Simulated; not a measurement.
**GaH2(NMe2) (C₂H₈GaN): a spread of methods and bases**

Aim: run GaH2(NMe2) (C₂H₈GaN) under a spread of inputs, and see what each costs and gives.

The runs use an electronic-structure code, Gaussian basis; the settings change from run to run.

**1. The relaxed structure**

The structure was relaxed beforehand with r2SCAN-D4/def2-SVP.

12 atoms, charge 0, spin multiplicity 1.

Atoms are counted from 1 here; the program's logs count them from 0.

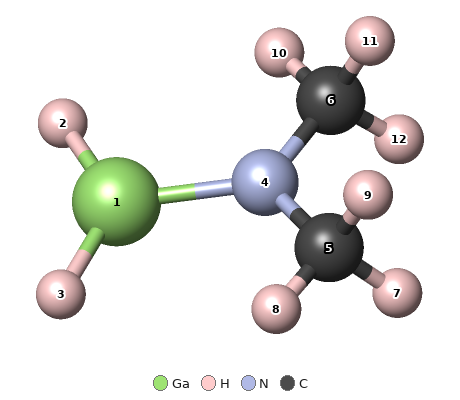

The geometry (gallium green, hydrogen pink, nitrogen light blue, carbon dark grey); atoms are numbered from 1 in the order of the file.

**2. CAM-B3LYP/def2-TZVP**

Set apart from the defaults: multiplicity 3, restricted open-shell orbitals, D3(BJ) with three-body dispersion.

in.yaml

```yaml
crystal:
  periodic: [false, false, false]
  atoms:
    - {symbol: Ga, position_ang: [0.955996, 1.644118, 0.002124]}
    - {symbol: H, position_ang: [1.724353, 1.978385, -1.309524]}
    - {symbol: H, position_ang: [0.864314, 2.473357, 1.316100]}
    - {symbol: N, position_ang: [0.038598, 0.066923, -0.000321]}
    - {symbol: C, position_ang: [-0.733406, -0.409418, 1.125817]}
    - {symbol: C, position_ang: [0.007946, -0.838174, -1.127649]}
    - {symbol: H, position_ang: [-1.800774, -0.552364, 0.859177]}
    - {symbol: H, position_ang: [-0.687518, 0.304360, 1.962357]}
    - {symbol: H, position_ang: [-0.361235, -1.387918, 1.493029]}
    - {symbol: H, position_ang: [0.604476, -0.442941, -1.963909]}
    - {symbol: H, position_ang: [0.413658, -1.836159, -0.862585]}
    - {symbol: H, position_ang: [-1.026407, -1.000178, -1.494616]}
basis:
  gaussian: {orbitals: def2-TZVP}
magnetization: {spin_polarized: false, initial_magnetization: 2}
hamiltonian: {xc: {name: CAM-B3LYP}, dispersion: d3bjatm}
output: {forces: true}
```

On the command line:

```bash
dft run in.yaml --threads 4 --pin off --events-out ev --progress --plain --max-ram 3916MiB
```

What it wrote (excerpt; [...] marks lines left out):

```text
Functional definition: CAM-B3LYP
  name "CAM-B3LYP"
  cite "Yanai, Tew & Handy, Chem. Phys. Lett. 393, 51 (2004) doi:10.1016/j.cplett.2004.06.011"
  cite "Iikura, Tsuneda, Yanai & Hirao, J. Chem. Phys. 115, 3540 (2001) doi:10.1063/1.1383587"
  cite "Becke, Phys. Rev. A 38, 3098 (1988) doi:10.1103/PhysRevA.38.3098"
  cite "Lee, Yang & Parr, Phys. Rev. B 37, 785 (1988) doi:10.1103/PhysRevB.37.785"
  cite "Vosko, Wilk & Nusair, Can. J. Phys. 58, 1200 (1980) doi:10.1139/p80-159"
[...]
  # Exact exchange under (alpha + beta erf(omega r))/r, Becke's under what is left of 1/r.
[...]
1270 factors; their error is unknown
372 factors; integrals over basis functions are off by at most 1.1e-5 eV
[...]
mean field -56070.99455798 eV, -2060.5710437208 hartree, gradient 2.3e-5 eV, S^2 2.000000; 2 other end points of the search recorded, 0 dependent functions left out
[...]
reference -56070.99469672 eV, -2060.5710488192 hartree; 30, 28 occupied and 159, 161 virtual orbitals, 1270 factors
Total energy: -56071.17132393 eV, -2060.5775397495 hartree
Atom 0 at     0.955996     1.644118     0.002124 Å, force     2.320356     3.989754     0.006092 eV/Å
Atom 1 at     1.724353     1.978385    -1.309524 Å, force    -0.189976    -0.309631     0.021153 eV/Å
Atom 2 at     0.864314     2.473357     1.316100 Å, force    -0.174421    -0.317815    -0.022317 eV/Å
Atom 3 at     0.038598     0.066923    -0.000321 Å, force    -2.660035    -4.576924    -0.004927 eV/Å
Atom 4 at    -0.733406    -0.409418     1.125817 Å, force    -0.086325     0.267408     0.538679 eV/Å
Atom 5 at     0.007946    -0.838174    -1.127649 Å, force     0.272094     0.060450    -0.540072 eV/Å
Atom 6 at    -1.800774    -0.552364     0.859177 Å, force     0.510084     0.076470    -0.131656 eV/Å
Atom 7 at    -0.687518     0.304360     1.962357 Å, force     0.076478    -0.196772    -0.430929 eV/Å
Atom 8 at    -0.361235    -1.387918     1.493029 Å, force    -0.020929     0.386211    -0.366756 eV/Å
Atom 9 at     0.604476    -0.442941    -1.963909 Å, force    -0.207826    -0.032150     0.431351 eV/Å
Atom 10 at     0.413658    -1.836159    -0.862585 Å, force    -0.185784     0.481009     0.132945 eV/Å
Atom 11 at    -1.026407    -1.000178    -1.494616 Å, force     0.346285     0.171988     0.366437 eV/Å
Dipole moment:    -0.768783    -1.322158    -0.001972 e Å
```

Wall time 9.5 s (4 threads of Arm Neoverse V2, shared host); peak memory 0.89 GiB.

Largest force 5.294 eV/Å, dipole 7.35 D.

**3. HSE06/6-31G***

Set apart from the defaults: charge +1, multiplicity 2.

Edit in.yaml of step 2 so:

```diff
@@ -16,5 +16,6 @@
 basis:
-  gaussian: {orbitals: def2-TZVP}
-magnetization: {spin_polarized: false, initial_magnetization: 2}
-hamiltonian: {xc: {name: CAM-B3LYP}, dispersion: d3bjatm}
+  gaussian: {orbitals: "6-31G*"}
+total_charge: 1
+magnetization: {spin_polarized: true, initial_magnetization: 1}
+hamiltonian: {xc: {name: HSE06}}
 output: {forces: true}
```

Same command.

What it wrote:

```text
Functional definition: HSE06
  name "HSE06"
  cite "Heyd, Scuseria & Ernzerhof, J. Chem. Phys. 118, 8207 (2003) doi:10.1063/1.1564060"
  cite "Krukau, Vydrov, Izmaylov & Scuseria, J. Chem. Phys. 125, 224106 (2006) doi:10.1063/1.2404663"
  cite "Heyd & Scuseria, J. Chem. Phys. 120, 7274 (2004) doi:10.1063/1.1668634"
  cite "Ernzerhof & Perdew, J. Chem. Phys. 109, 3313 (1998) doi:10.1063/1.476928"
  cite "Perdew, Burke & Ernzerhof, Phys. Rev. Lett. 77, 3865 (1996) doi:10.1103/PhysRevLett.77.3865"
  parent pbe
  parameter a = 0.25
  parameter omega = 0.11/bohr
  # The whole range is PBE's own exchange, as in plane waves. The composition of these papers is wPBEh.
  exchange = pbe_x - a*pbe_x_sr(omega) + a*exact_x_sr(omega)
  correlation = pbe_c
994 factors; integrals over basis functions are off by at most 7.2e-4 eV
128 factors; integrals over basis functions are off by at most 2.4e-7 eV
mean field evaluation 1: about -56023.0410 eV, gradient 6.3e1 eV
mean field evaluation 2: about -55855.5067 eV, gradient 1.5e2 eV
mean field evaluation 4: about -56039.6829 eV, gradient 3.1e1 eV
mean field evaluation 8: about -56044.7499 eV, gradient 1.2e0 eV
mean field evaluation 16: about -56044.9762 eV, gradient 4.2e-4 eV
mean field -56044.97622638 eV, -2059.6148876700 hartree, gradient 7.2e-5 eV, S^2 0.755001; 0 other end points of the search recorded, 0 dependent functions left out
the calculation of the forces begins
reference -56044.97626488 eV, -2059.6148890851 hartree; 29, 28 occupied and 67, 68 virtual orbitals, 994 factors
Total energy: -56044.97626488 eV, -2059.6148890851 hartree
Atom 0 at     0.955996     1.644118     0.002124 Å, force     1.851456     3.183627     0.004940 eV/Å
Atom 1 at     1.724353     1.978385    -1.309524 Å, force    -0.143195    -0.256036    -0.013874 eV/Å
Atom 2 at     0.864314     2.473357     1.316100 Å, force    -0.151353    -0.250537     0.012625 eV/Å
Atom 3 at     0.038598     0.066923    -0.000321 Å, force    -2.136445    -3.678685    -0.003332 eV/Å
Atom 4 at    -0.733406    -0.409418     1.125817 Å, force    -0.086519     0.446843     0.774771 eV/Å
Atom 5 at     0.007946    -0.838174    -1.127649 Å, force     0.427287     0.149973    -0.776667 eV/Å
Atom 6 at    -1.800774    -0.552364     0.859177 Å, force     0.343968    -0.007569    -0.170474 eV/Å
Atom 7 at    -0.687518     0.304360     1.962357 Å, force     0.032891    -0.132333    -0.245985 eV/Å
Atom 8 at    -0.361235    -1.387918     1.493029 Å, force    -0.011432     0.199697    -0.328011 eV/Å
Atom 9 at     0.604476    -0.442941    -1.963909 Å, force    -0.130077    -0.037772     0.246644 eV/Å
Atom 10 at     0.413658    -1.836159    -0.862585 Å, force    -0.176453     0.294807     0.171669 eV/Å
Atom 11 at    -1.026407    -1.000178    -1.494616 Å, force     0.179871     0.087985     0.327693 eV/Å
Dipole moment:    -0.413538    -0.711608    -0.001008 e Å
```

It took 2.6 s on 4 threads of Arm Neoverse V2, shared host.

Largest force 4.254 eV/Å, ⟨S²⟩ 0.755.

**4. B97/def2-TZVP**

Edit in.yaml of step 3 so:

```diff
@@ -16,6 +16,5 @@
 basis:
-  gaussian: {orbitals: "6-31G*"}
-total_charge: 1
-magnetization: {spin_polarized: true, initial_magnetization: 1}
-hamiltonian: {xc: {name: HSE06}}
+  gaussian: {orbitals: def2-TZVP}
+hamiltonian: {xc: {name: B97}}
+scf: {omitted_lower_state_checks: [starts]}
 output: {forces: true}
```

Launched as before.

What it wrote (excerpt; [...] marks lines left out):

```text
Functional definition: B97
  name "B97"
  cite "Becke, J. Chem. Phys. 107, 8554 (1997) doi:10.1063/1.475007"
[...]
      + integral(e_c_pw_opposite_spin*poly(b97_u_opposite, cos0, cos1, cos2))
[...]
1270 factors; their error is unknown
[...]
mean field -56069.91350893 eV, -2060.5313159008 hartree, gradient 5.7e-6 eV, S^2 0.000000; 0 other end points of the search recorded, 0 dependent functions left out
[...]
reference -56069.91353803 eV, -2060.5313169704 hartree; 29, 29 occupied and 160, 160 virtual orbitals, 1270 factors
Total energy: -56069.91353803 eV, -2060.5313169704 hartree
Atom 0 at     0.955996     1.644118     0.002124 Å, force     0.042032     0.071996     0.000007 eV/Å
Atom 1 at     1.724353     1.978385    -1.309524 Å, force     0.077902     0.056073    -0.101873 eV/Å
Atom 2 at     0.864314     2.473357     1.316100 Å, force     0.010172     0.095937     0.101770 eV/Å
Atom 3 at     0.038598     0.066923    -0.000321 Å, force    -0.049560    -0.084955     0.000488 eV/Å
Atom 4 at    -0.733406    -0.409418     1.125817 Å, force    -0.217629    -0.142295     0.306444 eV/Å
Atom 5 at     0.007946    -0.838174    -1.127649 Å, force    -0.015333    -0.258854    -0.306980 eV/Å
Atom 6 at    -1.800774    -0.552364     0.859177 Å, force     0.226437     0.039210     0.056738 eV/Å
Atom 7 at    -0.687518     0.304360     1.962357 Å, force    -0.008837    -0.160869    -0.190459 eV/Å
Atom 8 at    -0.361235    -1.387918     1.493029 Å, force    -0.072181     0.212363    -0.075277 eV/Å
Atom 9 at     0.604476    -0.442941    -1.963909 Å, force    -0.134749    -0.087733     0.190707 eV/Å
Atom 10 at     0.413658    -1.836159    -0.862585 Å, force    -0.078571     0.216172    -0.056341 eV/Å
Atom 11 at    -1.026407    -1.000178    -1.494616 Å, force     0.220317     0.042956     0.074777 eV/Å
Dipole moment:    -0.076430    -0.131668    -0.000276 e Å
Checks for a lower state left out: starts
```

Wall time 4.9 s (4 threads of Arm Neoverse V2, shared host).

Largest force 0.402 eV/Å, dipole 0.73 D.

**5. LC-wPBE/def2-mTZVP**

Edit in.yaml of step 4 so:

```diff
@@ -16,5 +16,4 @@
 basis:
-  gaussian: {orbitals: def2-TZVP}
-hamiltonian: {xc: {name: B97}}
+  gaussian: {orbitals: def2-mTZVP}
+hamiltonian: {xc: {name: LC-wPBE}}
 scf: {omitted_lower_state_checks: [starts]}
-output: {forces: true}
```

Same command.

What it wrote (excerpt; [...] marks lines left out):

```text
Functional definition: LC-wPBE
  name "LC-wPBE"
  cite "Vydrov & Scuseria, J. Chem. Phys. 125, 234109 (2006) doi:10.1063/1.2409292"
  cite "Heyd & Scuseria, J. Chem. Phys. 120, 7274 (2004) doi:10.1063/1.1668634"
  cite "Ernzerhof & Perdew, J. Chem. Phys. 109, 3313 (1998) doi:10.1063/1.476928"
  cite "Perdew, Burke & Ernzerhof, Phys. Rev. Lett. 77, 3865 (1996) doi:10.1103/PhysRevLett.77.3865"
  parent pbe
[...]
1233 factors; their error is unknown
416 factors; integrals over basis functions are off by at most 6.6e-6 eV
[...]
mean field -56064.30982470 eV, -2060.3253843036 hartree, gradient 1.9e-5 eV, S^2 0.000000; 0 other end points of the search recorded, 0 dependent functions left out
reference -56064.30982471 eV, -2060.3253843039 hartree; 29, 29 occupied and 88, 88 virtual orbitals, 1233 factors
Total energy: -56064.30982471 eV, -2060.3253843039 hartree
Checks for a lower state left out: starts
```

Wall time 1.1 s (4 threads of Arm Neoverse V2, shared host).

**6. The runs in one table**

```tsv
level	charge	multiplicity	geometry	functions	energy (eV)	time
CAM-B3LYP/def2-TZVP	0	3	relaxed	189	-56071.171	9.5 s
HSE06/6-31G*	1	2	relaxed	96	-56044.976	2.6 s
B97/def2-TZVP	0	1	relaxed	189	-56069.914	4.9 s
LC-wPBE/def2-mTZVP	0	1	relaxed	117	-56064.310	1.1 s
```

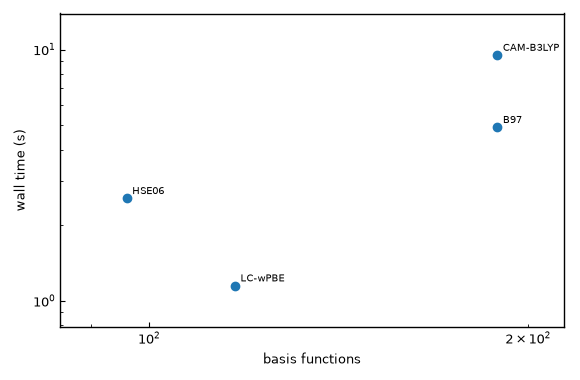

Wall time against the number of basis functions (shared host).

**7. What came out**

```
                                         quantity                       value
                                             runs                           4
                                         quickest   LC-wPBE/def2-mTZVP, 1.1 s
                                          slowest  CAM-B3LYP/def2-TZVP, 9.5 s
spread of total energies, same state and geometry                      5.6 eV
```

What this shows: Run time spans a factor of 8, from LC-wPBE/def2-mTZVP to CAM-B3LYP/def2-TZVP. The jobs differ in tasks and options as well as level. Total energies at one charge and spin differ by 6 eV between levels, so only differences within one level mean anything. At the r2SCAN-D4/def2-SVP geometry and in the same state, runs without warnings or point charges leave forces up to 0.40 eV/Å (B97/def2-TZVP).
